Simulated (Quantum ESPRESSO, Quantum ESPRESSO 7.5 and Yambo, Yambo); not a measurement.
# A GW chain in Yambo: WSeS (2H monolayer (Janus))

How does a plane-wave GW calculation on WSeS (2H monolayer (Janus)) run from the first input to the gap?

Calculated with Quantum ESPRESSO 7.5 and Yambo 5.3.0; PBE and many-body steps on it, plane waves.

**The experiments to reproduce.**

- Gap 1.84 eV: optical gap, neutral exciton emission from PL; photoluminescence; 300 K; monolayer (non-encapsulated monolayer on SiO2/Si) (“The Defects Genome of 2D Janus Transition Metal Dichalcogenides”, 2024, arxiv:2403.06165).

Most raw output is cut from this account.

**1. Set-up**

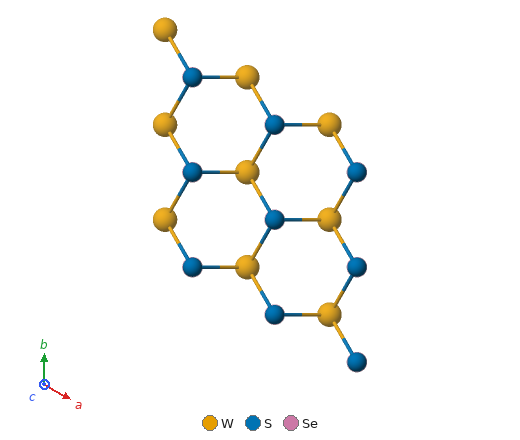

Start, viewed from above; tungsten orange, sulfur blue, selenium pink. 3×3×1 cells are drawn.

The cell holds 3 atoms: 1 W, 1 S and 1 Se. Cell: a = 3.253 Å, b = 3.253 Å, c = 16.000 Å, α = 90.0°, β = 90.0°, γ = 120.0°. Vacuum lies along c.

The structure was relaxed with PBE. The runs that relaxed it are not among those shown.

**2. Ground state**

This step: Quantum ESPRESSO 7.5; DFT, PBE with spin-orbit coupling, plane waves, norm-conserving pseudopotentials.

The ground-state density comes first.

pw.in reads:

```
&control
  calculation = 'scf'
  prefix = 'x'
  outdir = 'o'
  pseudo_dir = 'pseudo'
/
&system
  ibrav = 0
  nat = 3
  ntyp = 3
  ecutwfc = 104.0
  nbnd = 54
  force_symmorphic = .true.
  noncolin = .true.
  lspinorb = .true.
/
&electrons
  conv_thr = 1e-10
  electron_maxstep = 80
  mixing_beta = 0.5
/
ATOMIC_SPECIES
  W 183.84 W.upf
  S 32.06 S.upf
  Se 78.971 Se.upf
CELL_PARAMETERS angstrom
  3.2527335269 -0.0000000002 0.0000000000
  -1.6263667633 2.8169498662 0.0000000000
  0.0000000000 0.0000000000 16.0000000000
ATOMIC_POSITIONS crystal
  W 0.3333333333 0.6666666667 0.5036869203
  S 0.6666666667 0.3333333333 0.5997416286
  Se 0.6666666667 0.3333333333 0.3965714510
K_POINTS automatic
  12 12 1 0 0 0
```

Run with:

```
$ OMP_NUM_THREADS=1 mpirun -n 4 pw.x -nk 4 -in pw.in > pw.out
```

The job ended after 4.5 min (4 MPI ranks of Arm Neoverse V1, shared host; peak memory 2.2 GiB; 18 min of CPU time).

This step gave:

```
total energy               : -11573.7452 eV
gap                        : 1.429 eV
k of the valence top       : 0.3333, 0.3333, 0
k of the conduction bottom : 0.3333, 0.3333, 0
least direct gap           : 1.429 eV
```

The gap is direct, at (0.333, 0.333, 0.000).

**3. Bands along the symmetry lines**

Levels along a band path, at the cheap level, show where the edges lie and whether the meshes to come will hold them.

pw.in reads:

```
&control
  calculation = 'bands'
  prefix = 'x'
  outdir = 'o'
  pseudo_dir = 'pseudo'
/
&system
  ibrav = 0
  nat = 3
  ntyp = 3
  ecutwfc = 104.0
  nbnd = 56
  force_symmorphic = .true.
  noncolin = .true.
  lspinorb = .true.
/
&electrons
  conv_thr = 1e-9
  electron_maxstep = 80
  diago_full_acc = .true.
  diago_thr_init = 5e-6
/
ATOMIC_SPECIES
  W 183.84 W.upf
  S 32.06 S.upf
  Se 78.971 Se.upf
CELL_PARAMETERS angstrom
  3.2527335269 -0.0000000002 0.0000000000
  -1.6263667633 2.8169498662 0.0000000000
  0.0000000000 0.0000000000 16.0000000000
ATOMIC_POSITIONS crystal
  W 0.3333333333 0.6666666667 0.5036869203
  S 0.6666666667 0.3333333333 0.5997416286
  Se 0.6666666667 0.3333333333 0.3965714510
K_POINTS crystal
  25
  0.00000000 0.00000000 0.00000000 1
  0.06250000 0.00000000 0.00000000 1
  0.12500000 0.00000000 0.00000000 1
  0.18750000 0.00000000 0.00000000 1
  0.25000000 0.00000000 0.00000000 1
  0.31250000 0.00000000 0.00000000 1
  0.37500000 0.00000000 0.00000000 1
  0.43750000 0.00000000 0.00000000 1
  0.50000000 0.00000000 0.00000000 1
  0.47916667 0.04166667 0.00000000 1
  0.45833333 0.08333333 0.00000000 1
  0.43750000 0.12500000 0.00000000 1
  0.41666666 0.16666666 0.00000000 1
  0.39583333 0.20833333 0.00000000 1
  0.37500000 0.25000000 0.00000000 1
  0.35416666 0.29166666 0.00000000 1
  0.33333333 0.33333333 0.00000000 1
  0.29166666 0.29166666 0.00000000 1
  0.25000000 0.25000000 0.00000000 1
  0.20833333 0.20833333 0.00000000 1
  0.16666666 0.16666666 0.00000000 1
  0.12500000 0.12500000 0.00000000 1
  0.08333333 0.08333333 0.00000000 1
  0.04166667 0.04166667 0.00000000 1
  0.00000000 0.00000000 0.00000000 1
```

Elapsed: 97 s, on 4 MPI ranks; peak memory 1.2 GiB.

Numbers from this step:

| Item | Value |
| --- | --- |
| gap | 1.429 eV |
| k of the valence top | 0.3333, 0.3333, 0 |
| k of the conduction bottom | 0.3333, 0.3333, 0 |
| least direct gap | 1.429 eV |

The gap is 1.429 eV, as in the run before at this level.

The electronic bands at the labelled points (eV, zero at the top of the highest filled band):

```
point  band 41  band 42  band 43  band 44  band 45  band 46  band 47  band 48
    Γ    -1.37    -1.37    -0.26    -0.26     2.57     2.57     2.67     2.67
    M    -1.35    -1.35    -1.03    -1.03     2.29     2.29     2.78     2.78
    K    -2.59    -2.52    -0.44     0.00     1.43     1.46     2.86     2.86
    Γ    -1.37    -1.37    -0.26    -0.26     2.57     2.57     2.67     2.67
```

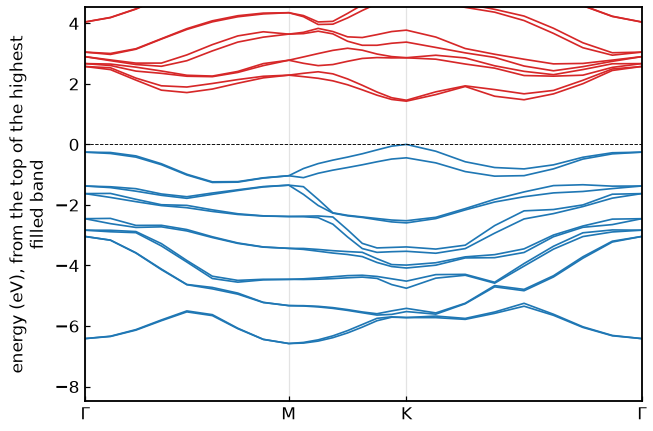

Electronic bands along the path; lines of filled and empty bands in two colours.

**4. Empty states on the mesh, 6×6×1 mesh, 202 bands**

The sums over transitions need many empty states on a uniform mesh; this step solves for them.

pw.in reads:

```
&control
  calculation = 'nscf'
  prefix = 'x'
  outdir = 'o'
  pseudo_dir = 'pseudo'
/
&system
  ibrav = 0
  nat = 3
  ntyp = 3
  ecutwfc = 104.0
  nbnd = 202
  force_symmorphic = .true.
  noncolin = .true.
  lspinorb = .true.
/
&electrons
  conv_thr = 1e-9
  electron_maxstep = 80
  diago_full_acc = .true.
  diago_thr_init = 5e-6
/
ATOMIC_SPECIES
  W 183.84 W.upf
  S 32.06 S.upf
  Se 78.971 Se.upf
CELL_PARAMETERS angstrom
  3.2527335269 -0.0000000002 0.0000000000
  -1.6263667633 2.8169498662 0.0000000000
  0.0000000000 0.0000000000 16.0000000000
ATOMIC_POSITIONS crystal
  W 0.3333333333 0.6666666667 0.5036869203
  S 0.6666666667 0.3333333333 0.5997416286
  Se 0.6666666667 0.3333333333 0.3965714510
K_POINTS automatic
  6 6 1 0 0 0
```

It took 3.7 min on 4 MPI ranks; peak memory 2.8 GiB; 15 min of CPU time.

Numbers from this step:

| Item | Value |
| --- | --- |
| gap | 1.429 eV |
| k of the valence top | 0.3333, 0.3333, 0 |
| k of the conduction bottom | 0.3333, 0.3333, 0 |
| least direct gap | 1.429 eV |
| k points computed | 7 |
| lowest point of the top converged band, above the valence top | 35.26 eV |

On this mesh the gap is 1.429 eV.

**5. Conversion and set-up**

This step: Yambo 5.3.0; conversion and set-up on PBE with spin-orbit coupling, plane waves, norm-conserving pseudopotentials.

The states are converted to the many-body program's format and the q mesh is built.

Run with:

```
$ (cd o/x.save; p2y > p2y.log; mv SAVE ../..); yambo > setup.log
```

**6. Screening and self-energy, 6×6×1 mesh, 202 bands, screening to 108.8 eV**

Now the one-shot GW correction: screening in the RPA, then the self-energy of the levels asked for.

This step: G0W0 on PBE with spin-orbit coupling, plane waves, norm-conserving pseudopotentials.

gw3.in reads:

```
HF_and_locXC
gw0
dyson
ppa
em1d
rim_cut
rim_w
RandQpts= 3000000
RandGvec= 100 RL
CUTGeo= "slab z"
RandGvecW= 9 RL
EXXRLvcs= 104 Ry
VXCRLvcs= 416 Ry
Chimod= "HARTREE"
% BndsRnXp
 1 | 202 |
%
NGsBlkXp= 8 Ry
% LongDrXp
 1 | 1 | 0 |
%
% GbndRnge
 1 | 202 |
%
DysSolver= "n"
ExtendOut
PPAPntXp= 27.21138 eV
% QPkrange
 7 | 7 | 41 | 48 |
 1 | 1 | 41 | 48 |
%
```

Run with:

```
$ OMP_NUM_THREADS=1 mpirun -n 4 yambo -F gw3.in -J gw3 -C gw3 > gw3.log
```

This step gave:

```yaml
g0w0_gap_on_the_points_computed: 2.405 eV
starting_gap_on_the_mesh: 1.429 eV
k_of_the_valence_top: 0.3333, 0.3333, 0
k_of_the_conduction_bottom: 0.3333, 0.3333, 0
least_direct_g0w0_gap_on_the_computed_points: 2.405 eV
z_at_the_valence_top: 0.7545
z_at_the_conduction_bottom: 0.7501
```

The gap on the mesh goes from 1.43 eV to 2.40 eV, a correction of +0.98 eV.

Limits: finite bands, cutoff and mesh. v1 is the top filled band, c1 the lowest empty one. Levels before and after the correction, in eV, zero at the valence-band top of each column:

```
           conduction bottom  valence top
Kohn-Sham               1.43         0.00
     G0W0               2.40         0.00
```

```
                        level  energy (eV)
Kohn-Sham  (0.333 0.333 0) v4       -2.592
Kohn-Sham  (0.333 0.333 0) v3       -2.521
Kohn-Sham  (0.333 0.333 0) v2       -0.443
Kohn-Sham  (0.333 0.333 0) v1        0.000
Kohn-Sham  (0.333 0.333 0) c1        1.429
Kohn-Sham  (0.333 0.333 0) c2        1.460
Kohn-Sham  (0.333 0.333 0) c3        2.861
Kohn-Sham  (0.333 0.333 0) c4        2.865
     G0W0  (0.333 0.333 0) v4       -3.065
     G0W0  (0.333 0.333 0) v3       -3.003
     G0W0  (0.333 0.333 0) v2       -0.403
     G0W0  (0.333 0.333 0) v1        0.000
     G0W0  (0.333 0.333 0) c1        2.405
     G0W0  (0.333 0.333 0) c2        2.428
     G0W0  (0.333 0.333 0) c3        3.752
     G0W0  (0.333 0.333 0) c4        3.783
```

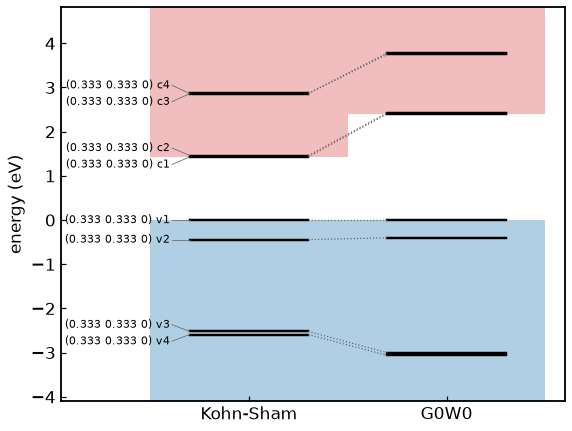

Levels before and after the correction. Shaded: valence and conduction bands.

**7. Where the time went**

Times are wall times on the hardware named with each run, good to a factor of about two.

```
                          step     time  memory (GiB)
                  ground state  4.5 min           2.2
bands along the symmetry lines     97 s           1.2
      empty states on the mesh  3.7 min           2.8
```

**8. What came out**

| Property | Result |
| --- | --- |
| PBE gap | 1.43 eV, direct |
| G0W0 gap on the mesh | 2.40 eV |
| GW settings | 6×6×1 mesh, 202 bands, screening to 108.8 eV, Godby-Needs plasmon pole |
| known limits | not at the basis limit |

In words: G0W0 moves the gap on the mesh from 1.43 eV to 2.40 eV (+0.98 eV), with Z of 0.75 and 0.75 at the edges. Only 2 of the mesh's irreducible points were corrected, so a valley elsewhere could overtake. The dearest step here is «screening and self-energy». Against experiment, by G0W0@PBE: the direct gap of 2.40 eV lies +0.56 eV from the measured 1.84 eV (exciton, 300 K, 2024). An exciton line or allowed optical edge lies below the quasiparticle gap by the binding energy; a forbidden edge can push the onset above it. The computed sheet is free-standing; a substrate or cover screens it further and lowers both gap and binding, while the exciton line moves little. The calculation has static nuclei and no excitons; a measured gap holds zero-point and thermal motion, which mostly lowers it. Bands and cutoff are finite, so the gap is not at the basis limit. The miss can reach some tenths of an eV and take either sign; the mesh is an error of its own. In the G0W0 run levels were corrected at 2 k points alone, so a gap called «on the mesh» is the least over those, and an edge elsewhere would be missed.

[Paths, hosts, dates, memory and timing lines, banners, echoed tables and standing remarks are left out of the program output.]

[Logs are printed without paths, hosts, clocks, repeated set-up lines and the standing remarks that a program may print on its own settings, such as how far it seeks lower states.]

[Runs of the session that timed out or met a known fault of the program may be left out.]

[Hosts, paths, dates, database ids (printed as entryN), source tags and the programs' standing remarks are cut or masked in the printed files.]
